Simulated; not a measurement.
## The antisite Ca_Mg (site 2) in CaMg3Si4O12 (C2) at charge 0

How does the lattice of CaMg3Si4O12 (C2) respond to Ca_Mg (site 2) at charge 0, and which states lie at the filling edge? The model is a cell of 80 host atoms with 1 Mg taken out and 1 Ca put in.

Calculated with an electronic-structure code; plane-wave PAW DFT, PBEsol; relaxation and single points of a defect supercell.

### 1. The structure

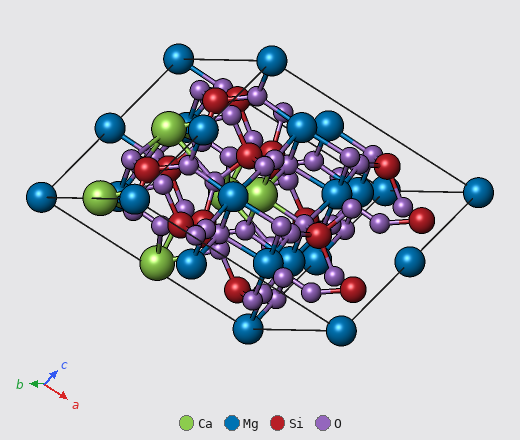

The starting structure, seen from a free direction (calcium green, magnesium blue, silicon red, oxygen purple). Bonds to atoms that aren't drawn are left out. Some periodic images of atoms are drawn too.

The cell holds 80 atoms: 5 Ca, 11 Mg, 16 Si and 48 O. Cell: a = 10.321 Å, b = 9.607 Å, c = 13.176 Å, α = 51.0°, β = 61.9°, γ = 82.7°. It derives from CaMg3Si4O12 (space group C2). Nearest the centre at fractional (0.372, 0.628, 0.372): Ca13 at 0.00 Å, O43 at 2.02 Å, O46 at 2.02 Å, O50 at 2.03 Å, O55 at 2.03 Å, O77 at 2.97 Å, O73 at 2.97 Å, O65 at 2.99 Å.

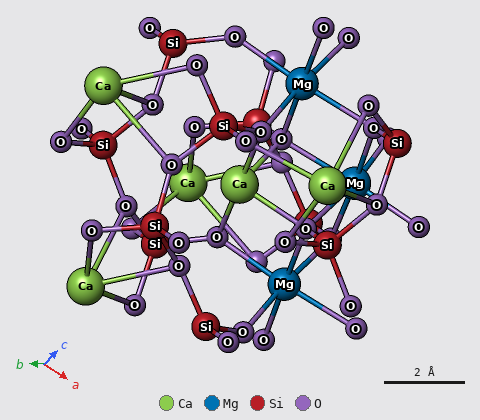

The atoms within 5 Å of the centre.

Screening for the image-charge correction: ε∞ = principal values (2.94, 2.96, 3.04), ε0 = principal values (7.02, 8.02, 8.51), from a response run on this crystal (DFPT, PBEsol) at that run's own cell.

The cell's shortest repeat is 9.6 Å.

### 2. Geometry, PBEsol

Random displacements of about 0.05 Å break the site symmetry at the start, so that the relaxation can reach a distorted minimum if there is one. Forces are taken at one point at (¼, ¼, ¼).

The input, q0.relax/input.yaml:

```yaml
crystal:
  lattice:
    - [-1.56522574, 8.88673613, 5.01060885]
    - [8.16220748, 0.0, 5.06687067]
    - [9.72743322, 8.88673613, 0.05626182]
  atoms:
    - { symbol: Ca, position: [0.40057932, 0.09942068, 0.40057932] }
    - { symbol: Ca, position: [0.40057932, 0.09942068, 0.90057932] }
    - { symbol: Ca, position: [0.90057932, 0.59942068, 0.40057932] }
    - { symbol: Ca, position: [0.90057932, 0.59942068, 0.90057932] }
    - { symbol: Mg, position: [0.20434025, 0.29565975, 0.20434025] }
    - { symbol: Mg, position: [0.20434025, 0.29565975, 0.70434025] }
    - { symbol: Mg, position: [0.70434025, 0.79565975, 0.20434025] }
    - { symbol: Mg, position: [0.70434025, 0.79565975, 0.70434025] }
    - { symbol: Mg, position: [0.04814516, 0.95185484, 0.04814516] }
    - { symbol: Mg, position: [0.04814516, 0.95185484, 0.54814516] }
    - { symbol: Mg, position: [0.54814516, 0.45185484, 0.04814516] }
    - { symbol: Mg, position: [0.54814516, 0.45185484, 0.54814516] }
    - { symbol: Ca, position: [0.37229638, 0.62770362, 0.37229638] }
    - { symbol: Mg, position: [0.37229638, 0.62770362, 0.87229638] }
    - { symbol: Mg, position: [0.87229638, 0.12770362, 0.37229638] }
    - { symbol: Mg, position: [0.87229638, 0.12770362, 0.87229638] }
    - { symbol: Si, position: [0.14703778, 0.34875196, 0.44414835] }
    - { symbol: Si, position: [0.14703778, 0.34875196, 0.94414835] }
    - { symbol: Si, position: [0.64703778, 0.84875196, 0.44414835] }
    - { symbol: Si, position: [0.64703778, 0.84875196, 0.94414835] }
    - { symbol: Si, position: [0.44414835, 0.06006191, 0.14703778] }
    - { symbol: Si, position: [0.44414835, 0.06006191, 0.64703778] }
    - { symbol: Si, position: [0.94414835, 0.56006191, 0.14703778] }
    - { symbol: Si, position: [0.94414835, 0.56006191, 0.64703778] }
    - { symbol: Si, position: [0.10340743, 0.90791398, 0.30247224] }
    - { symbol: Si, position: [0.10340743, 0.90791398, 0.80247224] }
    - { symbol: Si, position: [0.60340743, 0.40791398, 0.30247224] }
    - { symbol: Si, position: [0.60340743, 0.40791398, 0.80247224] }
    - { symbol: Si, position: [0.30247224, 0.68620635, 0.10340743] }
    - { symbol: Si, position: [0.30247224, 0.68620635, 0.60340743] }
    - { symbol: Si, position: [0.80247224, 0.18620635, 0.10340743] }
    - { symbol: Si, position: [0.80247224, 0.18620635, 0.60340743] }
    - { symbol: O, position: [0.18391684, 0.2127018, 0.4063647] }
    - { symbol: O, position: [0.18391684, 0.2127018, 0.9063647] }
    - { symbol: O, position: [0.68391684, 0.7127018, 0.4063647] }
    - { symbol: O, position: [0.68391684, 0.7127018, 0.9063647] }
    - { symbol: O, position: [0.4063647, 0.19701666, 0.18391684] }
    - { symbol: O, position: [0.4063647, 0.19701666, 0.68391684] }
    - { symbol: O, position: [0.9063647, 0.69701666, 0.18391684] }
    - { symbol: O, position: [0.9063647, 0.69701666, 0.68391684] }
    - { symbol: O, position: [0.06554872, 0.04019463, 0.3446763] }
    - { symbol: O, position: [0.06554872, 0.04019463, 0.8446763] }
    - { symbol: O, position: [0.56554872, 0.54019463, 0.3446763] }
    - { symbol: O, position: [0.56554872, 0.54019463, 0.8446763] }
    - { symbol: O, position: [0.3446763, 0.54958035, 0.06554872] }
    - { symbol: O, position: [0.3446763, 0.54958035, 0.56554872] }
    - { symbol: O, position: [0.8446763, 0.04958035, 0.06554872] }
    - { symbol: O, position: [0.8446763, 0.04958035, 0.56554872] }
    - { symbol: O, position: [0.23958827, 0.37304052, 0.00408905] }
    - { symbol: O, position: [0.23958827, 0.37304052, 0.50408905] }
    - { symbol: O, position: [0.73958827, 0.87304052, 0.00408905] }
    - { symbol: O, position: [0.73958827, 0.87304052, 0.50408905] }
    - { symbol: O, position: [0.00408905, 0.38328216, 0.23958827] }
    - { symbol: O, position: [0.00408905, 0.38328216, 0.73958827] }
    - { symbol: O, position: [0.50408905, 0.88328216, 0.23958827] }
    - { symbol: O, position: [0.50408905, 0.88328216, 0.73958827] }
    - { symbol: O, position: [0.01344268, 0.90595329, 0.23249688] }
    - { symbol: O, position: [0.01344268, 0.90595329, 0.73249688] }
    - { symbol: O, position: [0.51344268, 0.40595329, 0.23249688] }
    - { symbol: O, position: [0.51344268, 0.40595329, 0.73249688] }
    - { symbol: O, position: [0.23249688, 0.84810715, 0.01344268] }
    - { symbol: O, position: [0.23249688, 0.84810715, 0.51344268] }
    - { symbol: O, position: [0.73249688, 0.34810715, 0.01344268] }
    - { symbol: O, position: [0.73249688, 0.34810715, 0.51344268] }
    - { symbol: O, position: [0.45978569, 0.79368823, 0.05974129] }
    - { symbol: O, position: [0.45978569, 0.79368823, 0.55974129] }
    - { symbol: O, position: [0.95978569, 0.29368823, 0.05974129] }
    - { symbol: O, position: [0.95978569, 0.29368823, 0.55974129] }
    - { symbol: O, position: [0.05974129, 0.68678478, 0.45978569] }
    - { symbol: O, position: [0.05974129, 0.68678478, 0.95978569] }
    - { symbol: O, position: [0.55974129, 0.18678478, 0.45978569] }
    - { symbol: O, position: [0.55974129, 0.18678478, 0.95978569] }
    - { symbol: O, position: [0.28693546, 0.96796815, 0.1809872] }
    - { symbol: O, position: [0.28693546, 0.96796815, 0.6809872] }
    - { symbol: O, position: [0.78693546, 0.46796815, 0.1809872] }
    - { symbol: O, position: [0.78693546, 0.46796815, 0.6809872] }
    - { symbol: O, position: [0.1809872, 0.56410919, 0.28693546] }
    - { symbol: O, position: [0.1809872, 0.56410919, 0.78693546] }
    - { symbol: O, position: [0.6809872, 0.06410919, 0.28693546] }
    - { symbol: O, position: [0.6809872, 0.06410919, 0.78693546] }
  host:
    repeats: [1, 1, 1]
    atoms:
      - { symbol: Ca, position: [0.40057932, 0.09942068, 0.40057932] }
      - { symbol: Ca, position: [0.40057932, 0.09942068, 0.90057932] }
      # ... 78 more atoms of the perfect host
basis:
  ecutwfc: 420
  xc_grid: 2
hamiltonian:
  xc: pbesol
kpoints:
  mp_grid: { grid: [1, 1, 1], shift: [0.25, 0.25, 0.25] }
scf:
  occupations: { method: fixed }
  max_iter: 80
output:
  forces: true
  charged_corrections:
    epsilon: [[2.95, 0.0, 0.03], [0.0, 2.96, 0.0], [0.03, 0.0, 3.03]]
    static_epsilon: [[8.32, 0.0, -0.49], [0.0, 8.02, 0.0], [-0.49, 0.0, 7.21]]
    defect_position: [0.372296, 0.627704, 0.372296]
relax:
  f_tol: 0.02
  max_steps: 80
  random_displacement: { amplitude: 0.05, seed: 3186 }
checkpoint:
  write: "../q0.relax.run"
  compress: false
  write_wavefunctions: true
  write_every: 100000
```

On the command line:

```
$ dft run input.yaml --threads 4 --pin off --max-ram 7536MiB --backend cpu --events-out ev --progress --plain --runs-dir out
```

Numbers of over 12 decimals in the logs are rounded to 6 here.

The log of the run:

```text
[... repeated set-up lines and file paths are left out, and long positions are rounded to six places ...]
Engine: dft, aarch64-unknown-linux-gnu
Pseudopotentials: kind: paw
Pseudopotential: Ca, paw, valence charge 10, recommended cutoff 420 eV (normal), Ca.paw
Pseudopotential: Mg, paw, valence charge 10, recommended cutoff 420 eV (normal), Mg.paw
Pseudopotential: Si, paw, valence charge 4, recommended cutoff 420 eV (normal), Si.paw
Pseudopotential: O, paw, valence charge 6, recommended cutoff 420 eV (normal), O.paw
Functional definition: PBEsol
  exchange = pbesol_x
  correlation = pbesol_c
Crystal: 80 atoms, lattice volume = 867.851 Å³
Basis set: ecut = 420 eV, 16945 PW (Γ), exchange–correlation on 144×144×180 points (8 copies of the dense FFT grid, shifted against one another)
Bands: 336, of which v1, the nominal top of the filled ones, is band 256 counted from 1 (255 counted from 0)
Symmetry: 1 space group operations
k-points: 1
Non-local potential: Ca, projectors of the file, l = 0: 3, l = 1: 2, l = 2: 2
Non-local potential: Mg, projectors of the file, l = 0: 3, l = 1: 2, l = 2: 1
Non-local potential: Si, projectors of the file, l = 0: 2, l = 1: 2, l = 2: 2
Non-local potential: O, projectors of the file, l = 0: 2, l = 1: 2, l = 2: 1
PAW form: soft (Blöchl's): semilocal exchange-correlation on the pseudo side does not see the compensation charge
PAW frozen core: Ca, regenerated for the run's functional, and the local potential with it (the file was generated under x = pbe(κ = 0.804, μ = 0.219515), c = pbe(β = 0.066725))
PAW frozen core: Mg, regenerated for the run's functional, and the local potential with it (the file was generated under x = pbe(κ = 0.804, μ = 0.219515), c = pbe(β = 0.066725))
PAW frozen core: Si, regenerated for the run's functional, and the local potential with it (the file was generated under x = pbe(κ = 0.804, μ = 0.219515), c = pbe(β = 0.066725))
PAW frozen core: O, regenerated for the run's functional, and the local potential with it (the file was generated under x = pbe(κ = 0.804, μ = 0.219515), c = pbe(β = 0.066725))
PAW one-centre angular grid: Ca, 110 points (default); XC on 64 Gauss nodes
PAW one-centre angular grid: Mg, 110 points (default); XC on 64 Gauss nodes
PAW one-centre angular grid: Si, 110 points (default); XC on 64 Gauss nodes
PAW one-centre angular grid: O, 110 points (default); XC on 64 Gauss nodes
Initial density: superposition of atomic densities (neutral atoms: chi_scale 0, normalization atom), corrected by the library's trained network
Initial wavefunctions: pseudopotential atomic-orbital guess
Functional: x = pbesol(κ = 0.804, μ = 0.123457), c = pbesol(β = 0.046)
SCF iter   1: F=—  HF=-66975.272827 eV  |F-HF|=—  |Δ(HF+E_count)|=         —  Δρ=1.37e-2  dr2=1.28e0  ethr=1.77e-3  ⟨swp⟩=6.0  Hψ=1092  notcnv=0  defer=78
preconditioner: auto → Resta (q_TF=auto, 2.499 Å⁻¹)  ε∞=3.4  [insulator: Δε(μ)=4.986 eV  Ē_g=16.517 eV  n_scr=224 (ndim 8)  ℏωp=25.6 eV  f_vac=0.006  ε∞_Penn≈3.4]
SCF iter   2: F=—  HF=-66974.911021 eV  |F-HF|=—  |Δ(HF+E_count)|=   3.62e-1  Δρ=2.18e-3  dr2=2.19e-2  ethr=2.51e-4  ⟨swp⟩=2.0  Hψ=501  notcnv=0  defer=78
SCF iter   3: F=—  HF=-66974.909222 eV  |F-HF|=—  |Δ(HF+E_count)|=   1.80e-3  Δρ=1.06e-3  dr2=7.60e-3  ethr=4.28e-6  ⟨swp⟩=2.0  Hψ=471  notcnv=0  defer=78
SCF iter   4: F=—  HF=-66974.910605 eV  |F-HF|=—  |Δ(HF+E_count)|=   1.38e-3  Δρ=7.04e-4  dr2=3.32e-3  ethr=1.48e-6  ⟨swp⟩=2.0  Hψ=413  notcnv=0  defer=78
SCF iter   5: F=—  HF=-66974.910146 eV  |F-HF|=—  |Δ(HF+E_count)|=   4.59e-4  Δρ=1.28e-4  dr2=1.50e-4  ethr=6.49e-7  ⟨swp⟩=2.0  Hψ=464  notcnv=0  defer=78
SCF iter   6: F=-66974.910193 eV  HF=-66974.910191 eV  |F-HF|=2.16e-6  |Δ(HF+E_count)|=   4.44e-5  Δρ=3.12e-5  dr2=9.00e-6  ethr=1.95e-9  ⟨swp⟩=3.0  Hψ=1102  notcnv=0
SCF 1 converged in 6 iterations: F = -66974.910193 eV  dr2 = 9.00e-6
  greatest PAW one-centre occupation: 1.000 electrons in one spin orbital (limit 2), on the Mg atom at site 9 (counted from 0), in its partial waves of l = 0
relax step   1: F+E_penalty+E_count = -66974.91019274 eV  Δ(F+E_penalty+E_count) = +0.000e0 eV  max|allowed force component| = 5.159e0 eV/Å  Δτ_max = 0.0000 Å  (6 SCF iters, dr2 threshold 1.00e-5 eV, accepted)
[... the SCF cycles and remarks between the steps are left out from here to the last step ...]
relax step   2: F+E_penalty+E_count = -66977.27974519 eV  Δ(F+E_penalty+E_count) = -2.370e0 eV  max|allowed force component| = 2.482e0 eV/Å  Δτ_max = 0.1306 Å  (6 SCF iters, dr2 threshold 1.00e-4 eV, accepted)
relax step   3: F+E_penalty+E_count = -66978.45859808 eV  Δ(F+E_penalty+E_count) = -1.179e0 eV  max|allowed force component| = 5.944e-1 eV/Å  Δτ_max = 0.2000 Å  (6 SCF iters, dr2 threshold 1.00e-4 eV, accepted)
relax step   4: F+E_penalty+E_count = -66978.55815023 eV  Δ(F+E_penalty+E_count) = -9.955e-2 eV  max|allowed force component| = 2.685e-1 eV/Å  Δτ_max = 0.0698 Å  (5 SCF iters, dr2 threshold 2.21e-5 eV, accepted)
relax step   5: F+E_penalty+E_count = -66978.58430628 eV  Δ(F+E_penalty+E_count) = -2.616e-2 eV  max|allowed force component| = 5.390e-2 eV/Å  Δτ_max = 0.0573 Å  (6 SCF iters, dr2 threshold 4.51e-6 eV, accepted)
SCF iter   1: F=—  HF=-66978.590392 eV  |F-HF|=—  |Δ(HF+E_count)|=         —  Δρ=1.32e-3  dr2=8.36e-3  ethr=1.60e-5  ⟨swp⟩=6.0  Hψ=659  notcnv=0  defer=78
SCF iter   2: F=—  HF=-66978.589036 eV  |F-HF|=—  |Δ(HF+E_count)|=   1.36e-3  Δρ=7.10e-4  dr2=2.49e-3  ethr=1.63e-6  ⟨swp⟩=2.0  Hψ=587  notcnv=0  defer=78
SCF iter   3: F=—  HF=-66978.588609 eV  |F-HF|=—  |Δ(HF+E_count)|=   4.26e-4  Δρ=2.23e-4  dr2=3.07e-4  ethr=4.86e-7  ⟨swp⟩=2.0  Hψ=508  notcnv=0  defer=78
SCF iter   4: F=—  HF=-66978.588553 eV  |F-HF|=—  |Δ(HF+E_count)|=   5.62e-5  Δρ=4.91e-5  dr2=1.33e-5  ethr=5.99e-8  ⟨swp⟩=2.0  Hψ=442  notcnv=0  defer=75
SCF iter   5: F=—  HF=-66978.588708 eV  |F-HF|=—  |Δ(HF+E_count)|=   1.54e-4  Δρ=1.72e-5  dr2=1.97e-6  ethr=2.59e-9  ⟨swp⟩=2.0  Hψ=502  notcnv=0  defer=75
SCF iter   6: F=—  HF=-66978.588708 eV  |F-HF|=—  |Δ(HF+E_count)|=   3.99e-7  Δρ=7.31e-6  dr2=3.50e-7  ethr=3.85e-10  ⟨swp⟩=2.0  Hψ=468  notcnv=0  defer=75
SCF iter   7: F=-66978.588708 eV  HF=-66978.588708 eV  |F-HF|=1.07e-8  |Δ(HF+E_count)|=   3.39e-9  Δρ=2.21e-6  dr2=3.44e-8  ethr=1.95e-11  ⟨swp⟩=4.0  Hψ=1059  notcnv=0
SCF 6 converged in 7 iterations: F = -66978.588708 eV  dr2 = 3.44e-8
relax step   6: F+E_penalty+E_count = -66978.58870807 eV  Δ(F+E_penalty+E_count) = -4.402e-3 eV  max|allowed force component| = 8.068e-3 eV/Å  Δτ_max = 0.0181 Å  (7 SCF iters, accepted)
NSCF: frozen V_eff on 1 k-points
the band table was solved once a step of the walk had ended and its energy, with any forces and stress, was formed, with the checks that follow a solve (1555 applications of the Hamiltonian). They found nothing against the state; [...]
SCF converged after 7 iterations
Free energy (F): -66978.588708 eV
Harris-Foulkes:  -66978.588708 eV  (|F-HF|=1.07e-8)
Internal energy: -66978.588708 eV  (E = F + TS)
E sigma→0 (E₀):  -66978.588708 eV
Fermi energy:    5.789941 eV
--- Per-component energies (eV) ---
  E_band       = -4537.039597
  E_kinetic    = 11498.793799
  E_local      = -38781.162862  (includes V_loc(G=0)·N_el)
  E_nonlocal   = 4083.625078
  E_hartree    = 13822.997670
  E_xc         = -5429.247448
  E_vxc        = -6581.449121  (∫ρ·V_xc dr)
  E_paw        = -22602.869281  (= ΣΔE_a)
  E_vpaw       = -2402.959003  (= ΣTr[D̂ρ^β])
  E_aug_tail   = 0.121307  (compensation charges beyond the density's cutoff)
  E_ewald      = -29574.287216
  E_core_change = 3.440247  (= ΣΔE_core)
  E_smearing   = -0.000000  (= −TS)
  E_closure    = -0.000000  (closes the sum)
  Σ components = -66978.588708   (vs F -66978.588708, Δ=0.00e0)
--- Forces (eV/Å), atoms counted from 1 ---
  atom   1  Ca     0.00022846     0.00553008     0.00018801
  atom   2  Ca     0.00406046    -0.00062580     0.00296708
  [... 3 atoms left out ...]
  atom   6  Mg    -0.00277645    -0.00021584     0.00094987
  [... 6 atoms left out ...]
  atom  13  Ca     0.00092629     0.00450380    -0.00211449
  [... 29 atoms left out ...]
  atom  43  O      0.00124649    -0.00182870     0.00067623
  [... 2 atoms left out ...]
  atom  46  O      0.00157528    -0.00171289    -0.00164191
  [... 3 atoms left out ...]
  atom  50  O      0.00007149     0.00321238     0.00297219
  [... 4 atoms left out ...]
  atom  55  O      0.00265700     0.00182156    -0.00124577
  [... 9 atoms left out ...]
  atom  65  O      0.00272451     0.00332130    -0.00058125
  [... 3 atoms left out ...]
  atom  69  O     -0.00166643     0.00229259     0.00088828
  [... 3 atoms left out ...]
  atom  73  O     -0.00622844    -0.00025479     0.00034159
  [... 3 atoms left out ...]
  atom  77  O      0.00306440    -0.00192485    -0.00019972
  [... 3 atoms left out ...]
  max |Σ_I F_I| component: 1.25e-4 eV/Å
--- Band table (eV) ---
  k-point 0: bands = ["-66.8107", "-66.8107", "-66.7352", "-65.7494", [... 328 left out ...] "16.7852", "16.8356", "16.8634", "16.9475"]
--- Relaxed structure (6 steps of the walk, 6 accepted, 0 SCFs on fresh bases) ---
  F+E_penalty+E_count = -66978.58870807 eV   max|allowed force component| = 8.068e-3 eV/Å
  atoms:
    - { symbol: Ca, position: [0.400247, 0.099663, 0.400009] }
    - { symbol: Ca, position: [0.403184, 0.101799, 0.897103] }
    [... 3 atoms left out ...]
    - { symbol: Mg, position: [0.205344, 0.292737, 0.705304] }
    [... 6 atoms left out ...]
    - { symbol: Ca, position: [0.350440, 0.649472, 0.350164] }
    [... 29 atoms left out ...]
    - { symbol: O, position: [0.567620, 0.542166, 0.342956] }
    [... 2 atoms left out ...]
    - { symbol: O, position: [0.343002, 0.546827, 0.567442] }
    [... 3 atoms left out ...]
    - { symbol: O, position: [0.229677, 0.339145, 0.522591] }
    [... 4 atoms left out ...]
    - { symbol: O, position: [0.522691, 0.907999, 0.229549] }
    [... 9 atoms left out ...]
    - { symbol: O, position: [0.461344, 0.792076, 0.062117] }
    [... 3 atoms left out ...]
    - { symbol: O, position: [0.062291, 0.683994, 0.461192] }
    [... 3 atoms left out ...]
    - { symbol: O, position: [0.291889, 0.957046, 0.191660] }
    [... 3 atoms left out ...]
    - { symbol: O, position: [0.191815, 0.558990, 0.291705] }
    [... 3 atoms left out ...]
```

The job ended after 85 s (4 threads of Arm Neoverse V1, shared host; peak memory 2 GiB; 5.3 min of CPU time).

Relaxation path:

| step | energy less that of the first step (eV) | largest force component (eV/Å) |
| --- | --- | --- |
| 1 | 0.0000 | 5.1587 |
| 2 | -2.3696 | 2.4816 |
| 3 | -3.5484 | 0.5944 |
| 4 | -3.6480 | 0.2685 |
| 5 | -3.6741 | 0.0539 |
| 6 | -3.6785 | 0.0081 |

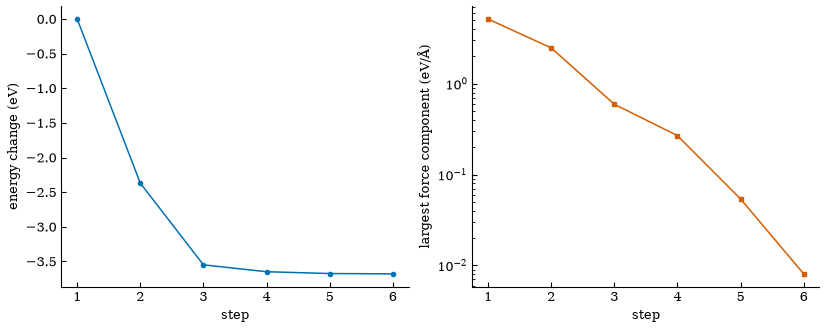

Energy and largest force along the relaxation.

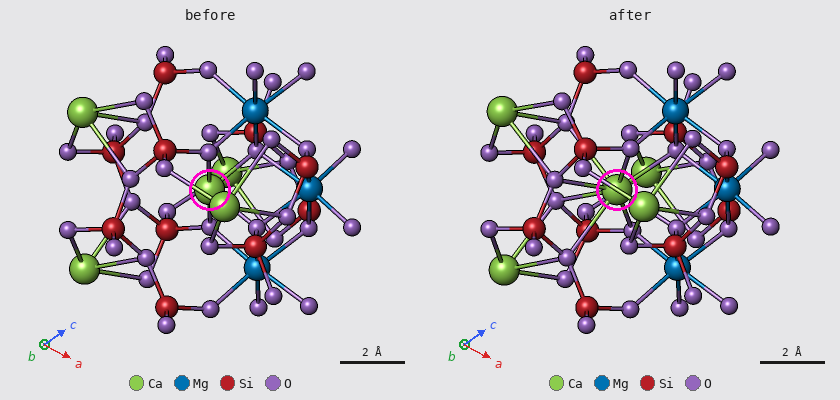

Before and after: the atoms that start within 5 Å of the centre. Ca13, which moves most, is ringed if it is among them.

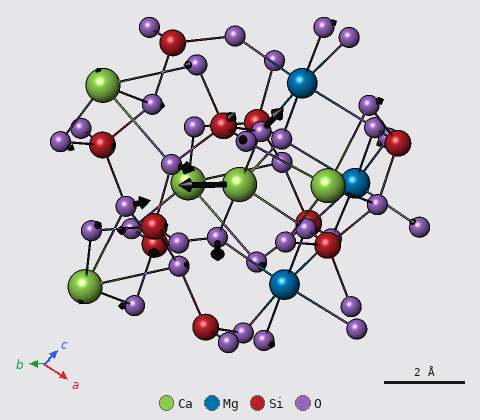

Displacements in the relaxation from the typed sites near the centre, exaggerated, the mean shift taken out; the longest in the cell stands for 0.39 Å.

The atoms that moved most (Å, from the sites as typed, ahead of the random displacement, the mean shift of all atoms taken out):

| atom | dx | dy | dz | length |
| --- | --- | --- | --- | --- |
| Ca13 | -0.001 | -0.394 | 0.000 | 0.394 |
| O50 | -0.078 | 0.074 | -0.220 | 0.245 |
| O55 | 0.078 | 0.073 | 0.219 | 0.243 |
| O73 | 0.010 | 0.136 | -0.029 | 0.140 |
| O77 | -0.010 | 0.136 | 0.029 | 0.139 |
| Si21 | 0.036 | 0.022 | 0.086 | 0.096 |
| Si17 | -0.036 | 0.022 | -0.086 | 0.095 |
| O33 | -0.042 | -0.041 | -0.037 | 0.069 |

The largest force component ends at 0.0081 eV/Å, within the tolerance of 0.02 eV/Å. The energy fell by 3.68 eV, counted from the randomly displaced start.

Neighbours of Ca13 at the end:

| atom | distance (Å) |
| --- | --- |
| O55 | 2.313 |
| O50 | 2.314 |
| O43 | 2.331 |
| O46 | 2.331 |
| O77 | 2.534 |
| O73 | 2.534 |
| O65 | 2.712 |
| O69 | 2.713 |

[end of part 1 of 2]

[Logs are printed without paths, hosts, clocks, repeated set-up lines and the standing remarks that a program may print on its own settings, such as how far it seeks lower states.]

[Hosts, paths, dates, database ids (printed as entryN), source tags and the programs' standing remarks are cut or masked in the printed files.]

[A defect's name tells the site on which it was built; relaxed atoms can leave that site.]

[For some hosts the program warned that the k-mesh of the response run may be too coarse for force constants and the static dielectric constant; such warnings are not shown here.]
